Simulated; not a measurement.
# AlFH₄SSi: single points with varied inputs

Aim: run AlFH₄SSi under a spread of inputs, and see what each costs and gives.

The runs use an electronic-structure code, Gaussian basis; the settings change from run to run.

### Step 1. The molecule

An earlier PBE0-D4 in a triple-zeta def2 set relaxation fixed the geometry.

SMILES `[F][AlH][S][SiH3]`, 8 atoms, charge 0, spin multiplicity 1.

Atoms are counted from 1 here; the program's logs count them from 0.

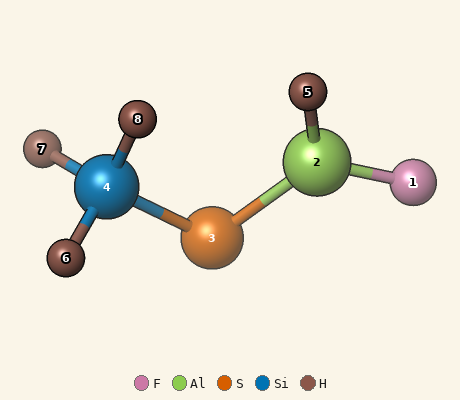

The structure; fluorine pink, aluminium green, sulfur orange, silicon blue, hydrogen brown; atoms are numbered from 1 in the order of the file.

### Step 2. SVWN5/aug-pcseg-2

Options: unrestricted orbitals, atoms shaken by 0.03 Å.

in.yaml

```yaml
crystal:
  periodic: [false, false, false]
  atoms:
    - {symbol: F, position_ang: [2.949896, 1.676511, 0.470978]}
    - {symbol: Al, position_ang: [1.434860, 1.046058, 0.003034]}
    - {symbol: S, position_ang: [0.757417, -0.751496, 0.959497]}
    - {symbol: Si, position_ang: [-1.092946, -0.888943, 0.048799]}
    - {symbol: H, position_ang: [0.614195, 1.912318, -1.096863]}
    - {symbol: H, position_ang: [-2.137564, -0.965396, 1.084658]}
    - {symbol: H, position_ang: [-1.160253, -2.303756, -0.657247]}
    - {symbol: H, position_ang: [-1.314425, 0.141409, -0.899163]}
basis:
  gaussian: {orbitals: aug-pcseg-2}
magnetization: {spin_polarized: true, initial_magnetization: 0}
hamiltonian: {xc: {name: SVWN5}}
output: {forces: true}
```

Launch:

```console
> dft run in.yaml --threads 2 --pin off --events-out ev --progress --plain --max-ram 4352MiB
```

Standard output:

```text
Functional definition: SVWN5
  name "SVWN5"
  cite "Dirac, Proc. Camb. Phil. Soc. 26, 376 (1930) doi:10.1017/S0305004100016108"
  cite "Slater, Phys. Rev. 81, 385 (1951) doi:10.1103/PhysRev.81.385"
  cite "Vosko, Wilk & Nusair, Can. J. Phys. 58, 1200 (1980) doi:10.1139/p80-159"
  exchange = slater_x
  correlation = vwn5_c
1415 factors; their error is unknown
mean field evaluation 1: about -27978.5428 eV, gradient 3.3e1 eV
mean field evaluation 2: about -27962.5709 eV, gradient 8.0e1 eV
mean field evaluation 4: about -27982.9448 eV, gradient 4.4e0 eV
mean field evaluation 8: about -27983.0387 eV, gradient 1.8e-1 eV
mean field evaluation 16: about -27983.0089 eV, gradient 1.1e-4 eV
mean field -27983.00888442 eV, -1028.3566089379 hartree, gradient 4.3e-5 eV, S^2 0.000000; 0 other end points of the search recorded, 0 dependent functions left out
the calculation of the forces begins
reference -27983.00895983 eV, -1028.3566117091 hartree; 28, 28 occupied and 260, 260 virtual orbitals, 1415 factors
Total energy: -27983.00895983 eV, -1028.3566117091 hartree
Atom 0 at     2.949896     1.676511     0.470978 Å, force    -1.368891    -0.683517    -0.383718 eV/Å
Atom 1 at     1.434860     1.046058     0.003034 Å, force     1.120283     1.160195    -0.040114 eV/Å
Atom 2 at     0.757417    -0.751496     0.959497 Å, force     1.056076     0.096708     0.560064 eV/Å
Atom 3 at    -1.092946    -0.888943     0.048799 Å, force    -0.596415    -2.707736    -0.173762 eV/Å
Atom 4 at     0.614195     1.912318    -1.096863 Å, force     0.245845    -0.376337     0.377685 eV/Å
Atom 5 at    -2.137564    -0.965396     1.084658 Å, force    -0.273865     0.216215     0.249338 eV/Å
Atom 6 at    -1.160253    -2.303756    -0.657247 Å, force     0.072171     1.127250     0.387432 eV/Å
Atom 7 at    -1.314425     0.141409    -0.899163 Å, force    -0.255202     1.167222    -0.976926 eV/Å
Dipole moment:    -0.385725    -0.064279    -0.159560 e Å
```

Run time: 7 s. Hardware: 2 threads of Arm Neoverse V1, shared host; peak memory 0.51 GiB.

Largest force 2.778 eV/Å, dipole 2.03 D, ⟨S²⟩ 0.000.

### Step 3. HSE06/ANO-RCC-VTZP

Options: charge -1, multiplicity 2, D3(BJ) with three-body dispersion, the search for lower states set to full.

in.yaml

```yaml
crystal:
  periodic: [false, false, false]
  atoms:
    - {symbol: F, position_ang: [2.938257, 1.663023, 0.459352]}
    - {symbol: Al, position_ang: [1.456446, 1.110084, 0.005537]}
    - {symbol: S, position_ang: [0.806409, -0.711466, 0.981556]}
    - {symbol: Si, position_ang: [-1.105356, -0.958669, 0.048941]}
    - {symbol: H, position_ang: [0.639000, 1.909706, -1.067132]}
    - {symbol: H, position_ang: [-2.155783, -0.946386, 1.095618]}
    - {symbol: H, position_ang: [-1.129120, -2.261435, -0.659059]}
    - {symbol: H, position_ang: [-1.357753, 0.138144, -0.920613]}
basis:
  gaussian: {orbitals: ANO-RCC-VTZP}
total_charge: -1
magnetization: {spin_polarized: true, initial_magnetization: 1}
hamiltonian: {xc: {name: HSE06}, dispersion: d3bjatm}
scf: {lower_state_search: full}
output: {forces: true}
```

The command is unchanged.

Standard output:

```text
Functional definition: HSE06
  name "HSE06"
  cite "Heyd, Scuseria & Ernzerhof, J. Chem. Phys. 118, 8207 (2003) doi:10.1063/1.1564060"
  cite "Krukau, Vydrov, Izmaylov & Scuseria, J. Chem. Phys. 125, 224106 (2006) doi:10.1063/1.2404663"
  cite "Heyd & Scuseria, J. Chem. Phys. 120, 7274 (2004) doi:10.1063/1.1668634"
  cite "Ernzerhof & Perdew, J. Chem. Phys. 109, 3313 (1998) doi:10.1063/1.476928"
  cite "Perdew, Burke & Ernzerhof, Phys. Rev. Lett. 77, 3865 (1996) doi:10.1103/PhysRevLett.77.3865"
  parent pbe
  parameter a = 0.25
  parameter omega = 0.11/bohr
  # The whole range is PBE's own exchange, as in plane waves. The composition of these papers is wPBEh.
  exchange = pbe_x - a*pbe_x_sr(omega) + a*exact_x_sr(omega)
  correlation = pbe_c
1561 factors; their error is unknown
106 factors; integrals over basis functions are off by at most 2.4e-6 eV
mean field evaluation 1: about -28142.5723 eV, gradient 1.3e1 eV
mean field evaluation 2: about -28141.1018 eV, gradient 2.0e1 eV
mean field evaluation 4: about -28144.6715 eV, gradient 2.1e0 eV
mean field evaluation 8: about -28144.8763 eV, gradient 1.4e-1 eV
mean field evaluation 16: about -28144.8764 eV, gradient 3.0e-4 eV
mean field evaluation 32: about -28144.8764 eV, gradient 4.9e-5 eV
mean field evaluation 64: about -28144.1452 eV, gradient 2.2e0 eV
mean field evaluation 96: about -28143.6492 eV, gradient 3.9e0 eV
mean field evaluation 128: about -28144.8764 eV, gradient 1.3e-4 eV
mean field evaluation 160: about -28144.8764 eV, gradient 7.1e-4 eV
mean field -28144.87641880 eV, -1034.3051311086 hartree, gradient 1.2e-8 eV, S^2 0.755890; 12 other end points of the search recorded, 0 dependent functions left out
the calculation of the forces begins
reference -28144.87649380 eV, -1034.3051338646 hartree; 29, 28 occupied and 159, 160 virtual orbitals, 1561 factors
Total energy: -28145.02247449 eV, -1034.3104985561 hartree
Relativity: scalar
Atom 0 at     2.938257     1.663023     0.459352 Å, force     1.415745     0.373551     0.550329 eV/Å
Atom 1 at     1.456446     1.110084     0.005537 Å, force    -1.135445     0.650749    -1.146280 eV/Å
Atom 2 at     0.806409    -0.711466     0.981556 Å, force    -0.690178    -1.348861     0.596475 eV/Å
Atom 3 at    -1.105356    -0.958669     0.048941 Å, force     1.014386     0.495772     0.228560 eV/Å
Atom 4 at     0.639000     1.909706    -1.067132 Å, force    -0.129049     0.092732    -0.145470 eV/Å
Atom 5 at    -2.155783    -0.946386     1.095618 Å, force    -0.191563    -0.085535     0.022379 eV/Å
Atom 6 at    -1.129120    -2.261435    -0.659059 Å, force    -0.147888    -0.141999    -0.051792 eV/Å
Atom 7 at    -1.357753     0.138144    -0.920613 Å, force    -0.136008    -0.036410    -0.054200 eV/Å
Dipole moment:    -0.438548    -0.628986     0.207420 e Å
```

Wall time 2.5 min (2 threads of Arm Neoverse V1, shared host); peak memory 1.4 GiB.

Largest force 1.740 eV/Å, ⟨S²⟩ 0.756.

### Step 4. BHLYP/def2-SVPD

Options: atoms shaken by 0.15 Å.

in.yaml

```yaml
crystal:
  periodic: [false, false, false]
  atoms:
    - {symbol: F, position_ang: [2.972307, 1.950289, 0.783021]}
    - {symbol: Al, position_ang: [1.408298, 1.145366, -0.103420]}
    - {symbol: S, position_ang: [0.906017, -0.898997, 0.859345]}
    - {symbol: Si, position_ang: [-1.098089, -0.866207, -0.132383]}
    - {symbol: H, position_ang: [0.559507, 1.801287, -0.857667]}
    - {symbol: H, position_ang: [-2.165096, -0.947886, 1.214043]}
    - {symbol: H, position_ang: [-0.982583, -2.388345, -0.349436]}
    - {symbol: H, position_ang: [-1.249728, 0.368812, -0.808237]}
basis:
  gaussian: {orbitals: def2-SVPD}
hamiltonian: {xc: {name: BHLYP}}
```

Launched as before.

Standard output:

```text
Functional definition: BHLYP
  name "BHLYP"
  cite "Becke, J. Chem. Phys. 98, 1372 (1993) doi:10.1063/1.464304"
  cite "Becke, Phys. Rev. A 38, 3098 (1988) doi:10.1103/PhysRevA.38.3098"
  cite "Lee, Yang & Parr, Phys. Rev. B 37, 785 (1988) doi:10.1103/PhysRevB.37.785"
  parameter a = 0.5
  exchange = (1 - a)*b88_x + a*exact_x
  correlation = lyp_c
1254 factors; their error is unknown
mean field evaluation 1: about -28078.0926 eV, gradient 4.0e1 eV
mean field evaluation 2: about -28074.5822 eV, gradient 6.3e1 eV
mean field evaluation 4: about -28081.4132 eV, gradient 2.3e0 eV
mean field evaluation 8: about -28081.4299 eV, gradient 6.2e-2 eV
mean field evaluation 16: about -28081.9282 eV, gradient 5.4e-5 eV
mean field -28081.92819354 eV, -1031.9918264982 hartree, gradient 5.4e-5 eV, S^2 0.000000; 0 other end points of the search recorded, 0 dependent functions left out
reference -28081.92839524 eV, -1031.9918339103 hartree; 28, 28 occupied and 102, 102 virtual orbitals, 1254 factors
Total energy: -28081.92839524 eV, -1031.9918339103 hartree
```

Wall time 3.1 s (2 threads of Arm Neoverse V1, shared host).

### Step 5. RPA/def2-TZVPP

Options: atoms shaken by 0.15 Å.

in.yaml

```yaml
crystal:
  periodic: [false, false, false]
  atoms:
    - {symbol: F, position_ang: [2.891695, 1.842652, 0.646740]}
    - {symbol: Al, position_ang: [1.380800, 0.982291, 0.058020]}
    - {symbol: S, position_ang: [0.670111, -0.887904, 0.652092]}
    - {symbol: Si, position_ang: [-1.147146, -1.014337, 0.233898]}
    - {symbol: H, position_ang: [0.725084, 1.750655, -0.975446]}
    - {symbol: H, position_ang: [-1.873743, -0.986966, 0.996430]}
    - {symbol: H, position_ang: [-1.173168, -2.092463, -1.063062]}
    - {symbol: H, position_ang: [-1.731595, 0.276909, -1.073341]}
basis:
  gaussian: {orbitals: def2-TZVPP}
hamiltonian: {xc: {name: HF}}
correlation: {method: rpa}
```

The command is unchanged.

Standard output:

```text
Functional definition: HF
  name "HF"
  cite "Fock, Z. Phys. 61, 126 (1930) doi:10.1007/BF01340294"
  parent pbe
  exchange = exact_x
  correlation = 0
1248 factors; integrals over basis functions are off by at most 1.3e-3 eV
mean field evaluation 1: about -28027.8860 eV, gradient 3.5e1 eV
mean field evaluation 2: about -28028.1358 eV, gradient 3.5e1 eV
mean field evaluation 4: about -28030.9834 eV, gradient 3.0e0 eV
mean field evaluation 8: about -28031.0493 eV, gradient 2.5e-1 eV
mean field -28031.04968603 eV, -1030.1220758338 hartree, gradient 4.3e-6 eV, S^2 0.000000; 0 other end points of the search recorded, 0 dependent functions left out
16 core orbitals not correlated: weight in the atoms' cores, before any rotation towards them, 1.000 or more for the frozen orbitals, at most 0.000 for the correlated occupied ones
reference -28031.04968603 eV, -1030.1220758338 hartree; 12, 12 occupied and 185, 185 virtual orbitals, 1248 factors
Total energy: -28052.25774146 eV, -1030.9014574956 hartree
```

Wall time 4.8 s (2 threads of Arm Neoverse V1, shared host).

[end of part 1 of 2]
